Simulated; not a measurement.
# Counting the atoms in a cell of Th

Fm-3m (Th) in the cubic space group Fm3̄m, a = 5.060 Å. The picture shows the structure after relaxing cell and atoms with PBE.

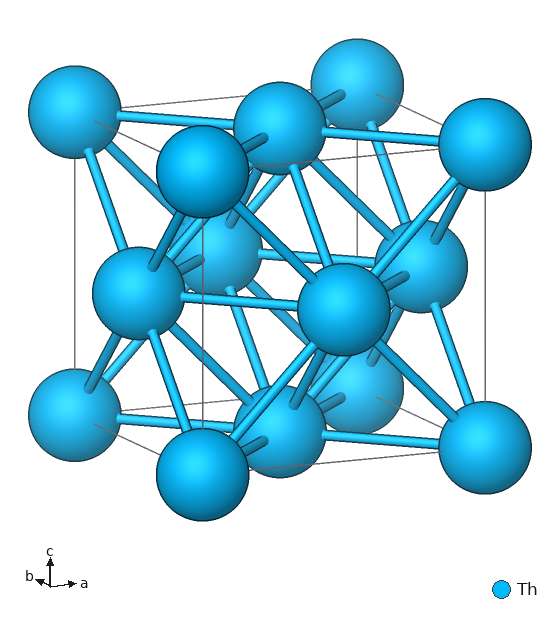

The picture shows more atoms than one cell owns: a corner is shared by eight cells, an edge by four and a face by two. That gives:

| element | place | drawn | share of each | atoms |
| --- | --- | --- | --- | --- |
| Th | at a corner | 8 | 1/8 | 1 |
| Th | on a face | 6 | 1/2 | 3 |

So the cell holds 4 Th.

Its volume is 129.52 Å³ and the atoms in it weigh 928.15 u, so the density is 928.15 × 1.6605 / 129.52 = 11.90 g/cm³.

Run time: 12 s on 2 threads of Arm Neoverse V2, overloaded host (cell relaxation, PBE, Th, 1 atom, k-mesh 13×13×13, cutoff 420 eV).
